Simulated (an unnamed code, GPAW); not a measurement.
**Ca3SnS (model structure): plasmons and their dispersion**

Wanted: the plasmon energy of Ca3SnS (model structure) and how it moves with q. The cell was made here by substitution or stacking, whether or not such a phase is known. It was built so: All O replaced by S and Pb replaced by Sn in the Pm-3m structure of Ca3PbO. The cell is first relaxed with the unnamed code.

Main program and level: GPAW 26.7.0; DFT, revPBE, plane-wave PAW (GPAW data sets), scalar-relativistic, RPA, finite momentum transfer.

**1. The starting structure**

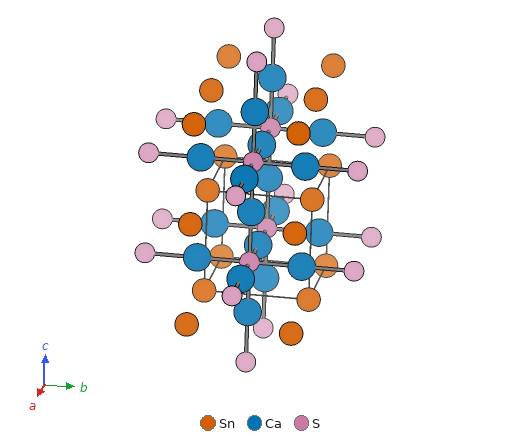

Start, viewed slightly off an axis; tin orange, calcium blue, sulfur pink. 2×1×2 cells are drawn. Some periodic images of atoms are drawn too.

**2. Relaxation**

Spectra hang on bond lengths, so the cell is first brought to its minimum.

This step: DFT, revPBE, plane-wave PAW, default files, scalar-relativistic, relaxation (unnamed code).

File input.yaml:

```yaml
crystal:
  lattice:
    - [5.03564, 0.0, 0.0]
    - [0.0, 5.03564, 0.0]
    - [0.0, 0.0, 5.03564]
  atoms:
    - { symbol: Sn, position: [0.0, 0.0, 0.0] }
    - { symbol: Ca, position: [0.5, 0.5, 0.0] }
    - { symbol: Ca, position: [0.5, 0.0, 0.5] }
    - { symbol: Ca, position: [0.0, 0.5, 0.5] }
    - { symbol: S, position: [0.5, 0.5, 0.5] }
kpoints:
  mp_grid: { grid: [5, 5, 5] }
scf:
  occupations: { method: fermi_dirac, width: 0.05 }
hamiltonian:
  xc: revpbe
output:
  forces: true
  stress: true
relax:
  f_tol: 0.02
  max_steps: 50
  cell: {}
```

Launch:

```sh
$ dft run input.yaml --threads 1 --pin off --max-ram 4096MiB --backend cpu --events-out ev --progress --plain --runs-dir out
```

Numbers of over 12 decimals in the logs are rounded to 6 here.

Output:

```text
Engine: dft, aarch64-unknown-linux-gnu
Pseudopotentials: kind: paw
Pseudopotential: Sn, paw, valence charge 14, recommended cutoff 420 eV (normal), Sn.paw
Pseudopotential: Ca, paw, valence charge 10, recommended cutoff 420 eV (normal), Ca.paw
Pseudopotential: S, paw, valence charge 6, recommended cutoff 420 eV (normal), S.paw
Functional definition: revPBE
  parameter kappa = 1.245
[...]
cell:  # Å, volume = 153.8272 Å³
    - [5.358103, 0, 0]
    - [0, 5.358103, 0]
    - [0, 0, 5.358103]
  atoms:
    - { symbol: Sn, position: [0, 0, 0] }
    - { symbol: Ca, position: [0.500000, 0.500000, 0] }
    - { symbol: Ca, position: [0.500000, 0, 0.500000] }
    - { symbol: Ca, position: [0, 0.500000, 0.500000] }
    - { symbol: S, position: [0.500000, 0.500000, 0.500000] }
[key lines of the parts left out:]
SCF converged after 6 iterations
Free energy (F): -12400.249742 eV
Fermi energy:    7.382749 eV
P = ⅓ Tr σ = 0.0315 GPa (0.315 kbar)
```

It took 11 s on 1 thread of Arm Neoverse V2, shared host; peak memory 0.39 GiB.

The steps of the relaxation:

```csv
step,energy less that of the first step (eV),largest force component (eV/Å),pressure (GPa),volume (Å³)
1,0.0000,0.0000,10.04,127.69
2,-0.6645,0.0000,1.77,147.29
3,-0.6975,0.0000,0.40,152.29
4,-0.6994,0.0000,0.03,153.83
5*,-0.7014,0.0000,0.03,153.83
```

Relaxation steps marked * repeat the geometry before them on a plane-wave basis chosen anew for their cell, so energy and pressure can jump there.

Forces are held to the 48 operations that the run works with; a distortion that breaks them can't arise in this run.

```csv
"conventional cell, symmetrised",before,after,change
a (Å),5.036,5.358,+6.4 %
b (Å),5.036,5.358,+6.4 %
c (Å),5.036,5.358,+6.4 %
volume (Å³/atom),25.54,30.77,+20.5 %
```

Final coordinates:

```
Sn Ca S
1.0
     5.35810    0.00000    0.00000
     0.00000    5.35810    0.00000
     0.00000    0.00000    5.35810
Sn Ca S
1 3 1
Direct
  0.00000 0.00000 0.00000
  0.50000 0.50000 0.00000
  0.50000 0.00000 0.50000
  0.00000 0.50000 0.50000
  0.50000 0.50000 0.50000
```

The relaxation ends with a pressure of 0.03 GPa.

**3. Ground state**

First the ground state: is it a metal or has it a gap?

This step: DFT, revPBE, plane-wave PAW (GPAW data sets), scalar-relativistic, ground state (GPAW 26.7.0).

File gs.py:

```python
from ase import Atoms
from ase.dft.bandgap import bandgap
from gpaw import GPAW, PW, FermiDirac

atoms = Atoms(['Sn', 'Ca', 'Ca', 'Ca', 'S'],
              cell=[[5.35810286, 0.00000000, 0.00000000],
                    [0.00000000, 5.35810286, 0.00000000],
                    [0.00000000, 0.00000000, 5.35810286]],
              scaled_positions=[[0.00000000, 1.00000000, 1.00000000],
                                [0.50000000, 0.50000000, 0.00000000],
                                [0.50000000, 0.00000000, 0.50000000],
                                [1.00000000, 0.50000000, 0.50000000],
                                [0.50000000, 0.50000000, 0.50000000]],
              pbc=[True, True, True])
atoms.calc = GPAW(mode=PW(500), xc='revPBE', kpts={'size': (4, 4, 4), 'gamma': True},
                  occupations=FermiDirac(0.05), maxiter=150, txt='gs.txt')
print('energy (eV)', atoms.get_potential_energy())
print('Fermi level (eV)', atoms.calc.get_fermi_level())
print('valence electrons', atoms.calc.get_number_of_electrons())
print('gap (eV)', bandgap(atoms.calc, output=None)[0])
print('direct gap (eV)', bandgap(atoms.calc, direct=True, output=None)[0])
atoms.calc.write('gs.gpw')
```

Launch:

```sh
$ OMP_NUM_THREADS=1 python gs.py
```

Output:

```text
__  _  _
 | _ |_)|_||  |
 |__||  | ||/\| - 26.7.0

Versions:
  Python: 3.12.14
  ASE:    3.29.0
  Numpy:  2.5.5
  Scipy:  1.18.1
  Libxc:  7.0.0

Input parameters:
  mode=PW(ecut=500.0),
  kpts=MonkhorstPack(size=(4, 4, 4), gamma=True),
  maxiter=150,
  occupations=Occupations(name='fermi-dirac', width=0.05, fixmagmom=False),
  xc=XC(name='revPBE')

Diagonalizing LCAO Hamiltonian
Converting LCAO to pw mode
[...]
|         17 |        -9.152 |     2.000 |
|         18 |        -1.558 |     2.000 |
[...]
|         26 |         5.362 |     0.688 |
|         27 |         5.959 |     0.000 |

Gap: 0.092 eV
Transition (v -> c):
  (s=0, k=0, n=24, [0.00, 0.00, 0.00]) -> (s=0, k=0, n=25, [0.00, 0.00, 0.00])
No difference between direct/indirect transitions

--- standard output ---
energy (eV) -18.551542
Fermi level (eV) 5.329516
valence electrons 50.0
gap (eV) 0.092470
direct gap (eV) 0.092470
[key lines of the parts left out:]
Converged in 12 steps
Free energy:     -18.553839
dipole moment: (-35.734320, -35.734320, -35.734320)  # |e|*Ang
```

Numbers from this step:

| Property | Result |
| --- | --- |
| energy | -18.55 eV |
| Fermi energy | 5.330 eV |
| electrons | 50 |

The gap, 0.09 eV, is so small that the occupations stay smeared.

**4. Bands for the response**

The response needs many more empty bands than the density does.

This step: DFT, revPBE, plane-wave PAW (GPAW data sets), scalar-relativistic, bands at fixed density (GPAW 26.7.0).

File nscf.py:

```python
from ase.dft.bandgap import bandgap
from gpaw import GPAW, FermiDirac

calc = GPAW('gs.gpw').fixed_density(kpts={'size': (6, 6, 6), 'gamma': True}, nbands=81, convergence={'bands': 75},
                                    occupations=FermiDirac(0.05), txt='nscf.txt')
print('gap (eV)', bandgap(calc, output=None)[0])
print('direct gap (eV)', bandgap(calc, direct=True, output=None)[0])
print('top band over the Fermi level (eV)', min(calc.get_eigenvalues(kpt=k)[74] for k in range(len(calc.get_ibz_k_points()))) - calc.get_fermi_level())
calc.write('full.gpw', mode='all')
```

Launch:

```sh
$ OMP_NUM_THREADS=1 python nscf.py
```

Output:

```text
Diagonalizing LCAO Hamiltonian
Converting LCAO to pw mode
convergence criteria:
- Maximum integral of absolute [eigenst]ate change: 4e-08 eV^2 / valence electron
maximum number of iterations: 150

SCF iterations
|iter     |      energy | eigst |  dens |
|iter:   1||             | +3.50 |       |
|iter:   2||             | +2.27 |       |
|iter:   3||             | +1.30 |       |
[...]
|iter:  18||             | -7.06 |       |
|iter:  19||             | -7.36 |       |
|iter:  20||             | -7.75c|       |
SCF steps: 20
  __  _  _
 | _ |_)|_||  |
 |__||  | ||/\| - 26.7.0

Versions:
  Python: 3.12.14
  ASE:    3.29.0
  Numpy:  2.5.5
  Scipy:  1.18.1
  Libxc:  7.0.0

Input parameters:
  mode=PW(ecut=500.0),
  convergence={'bands': 75},
  gpts=array([28, 28, 28]),
  kpts=MonkhorstPack(size=(6, 6, 6), gamma=True),
  maxiter=150,
  nbands=81,
  occupations=Occupations(name='fermi-dirac', width=0.05, fixmagmom=False),
  parallel={},
  xc=XC(name='revPBE')

--- standard output ---
gap (eV) 0.092470
direct gap (eV) 0.092470
top band over the Fermi level (eV) 17.884481
```

**5. Loss at finite momentum**

The inverse dielectric function at finite momentum is what electrons and inelastic X-rays measure.

This step: DFT, revPBE, plane-wave PAW (GPAW data sets), scalar-relativistic, RPA, finite momentum transfer (GPAW 26.7.0).

File eels.py:

```python
import numpy as np
from gpaw.response.df import DielectricFunction

df = DielectricFunction('full.gpw', frequencies={'type': 'nonlinear', 'domega0': 0.03, 'omega2': 8},
                        ecut=50,
                        eta=0.2,
                        nbands=75,
                        txt='df.txt')
for i, q_c in enumerate([[0.1666666667, 0.0000000000, 0.0000000000], [0.3333333333, 0.0000000000, 0.0000000000], [0.5000000000, 0.0000000000, 0.0000000000]]):
    df.get_eels_spectrum(xc='RPA', q_c=np.array(q_c), filename=f'eels_{i}.csv')
```

Launch:

```sh
$ OMP_NUM_THREADS=1 python eels.py
```

Output:

```text
Using integrator: PointIntegrator
NonLinearFrequencyDescriptor(from 0.000 to 62.602 eV, 493 points)
Nonperiodic BCs:  [False False False]
Using integrator: PointIntegrator
NonLinearFrequencyDescriptor(from 0.000 to 62.602 eV, 493 points)
Nonperiodic BCs:  [False False False]
Using integrator: PointIntegrator

Calculating chi0 body with:
    Ground state adapter containing:
    Number of spins: 1
    Number of kpoints: 216
    Number of irreducible kpoints: 20
    Number of completely occupied states: 22
    Number of partially occupied states: 31

    Linear response parametrization:
    q_c: [0.1666666667, 0.0, 0.0]
    Number of frequency points: 493
    Planewave cutoff: 50.0
    Number of bands: 75
    Number of planewaves: 118
    Broadening (eta): 0.2

Integrating chi0 body.

Symmetries of q_c:
    Direct symmetries (Uq -> q): 8
    Indirect symmetries (TUq -> q): 0
In total 8 allowed symmetries.

60 groups of equivalent kpoints. 72.222222% reduction.

Integral kind: spectral function
```

Numbers from this step:

* centre of weight of the strongest loss peak in the window: 12.04 eV

The momentum lies along (1.00, 0.00, 0.00); shown as far as the bands summed reach, 18 eV; sum at mesh points, not converged in k. Table of loss function −Im 1/ε(q,E) by energy loss; read off at these points:

```csv
energy loss (eV),q = 0.20 Å⁻¹,q = 0.39 Å⁻¹,q = 0.59 Å⁻¹
0.0,0,0,0
1.0,0.0285,0.0228,0.0174
2.0,0.0652,0.0545,0.0628
3.0,0.101,0.0959,0.0923
4.0,0.169,0.147,0.137
5.0,0.235,0.212,0.174
6.0,0.433,0.376,0.353
7.0,0.554,0.470,0.422
8.0,0.456,0.533,0.488
9.0,0.644,0.681,0.586
10.0,0.943,0.780,0.777
11.0,1.27,1.31,1.16
12.0,2.37,1.84,1.35
12.3,2.17,1.74,1.48
13.0,1.30,1.32,1.11
14.0,0.995,1.05,1.07
15.0,0.625,0.683,0.709
16.0,0.435,0.486,0.549
17.0,0.453,0.509,0.531
```

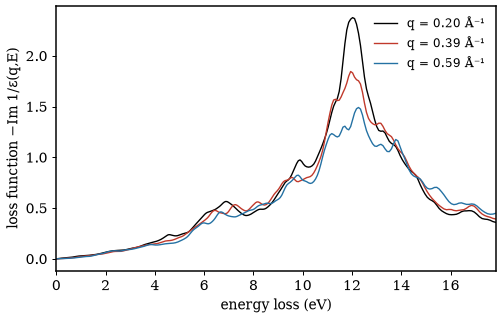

Loss function −Im 1/ε(q,E), plotted against energy loss.

The loss function −Im 1/ε(q,E) (q = 0.20 Å⁻¹) has its highest peak at 12.0 eV.

**6. Outcome**

| Property | Result |
| --- | --- |
| centre of weight of the strongest loss peak in the window (loss at finite momentum, q = 0.20 per Å) | 12.0 eV |

At q = 0.20 Å⁻¹ the loss function has distinct maxima near 6.9 eV and 12.0 eV. Loss at finite momentum: the centre of weight of the main loss peak, taken over the points above half height, moves from 12.0 eV at q = 0.20 Å⁻¹ to 12.4 eV at 0.59 Å⁻¹. Heights and fine structure depend on the k-mesh and the broadening typed. The window ends at 18 eV, and stronger loss can lie above it. 

[Machine, clock and banner lines and Python warnings are left out of the logs.]

[Logs are printed without paths, hosts, clocks, repeated set-up lines and the standing remarks that a program may print on its own settings, such as how far it seeks lower states.]

[Hosts, paths, dates, database ids (printed as entryN), source tags and the programs' standing remarks are cut or masked in the printed files.]
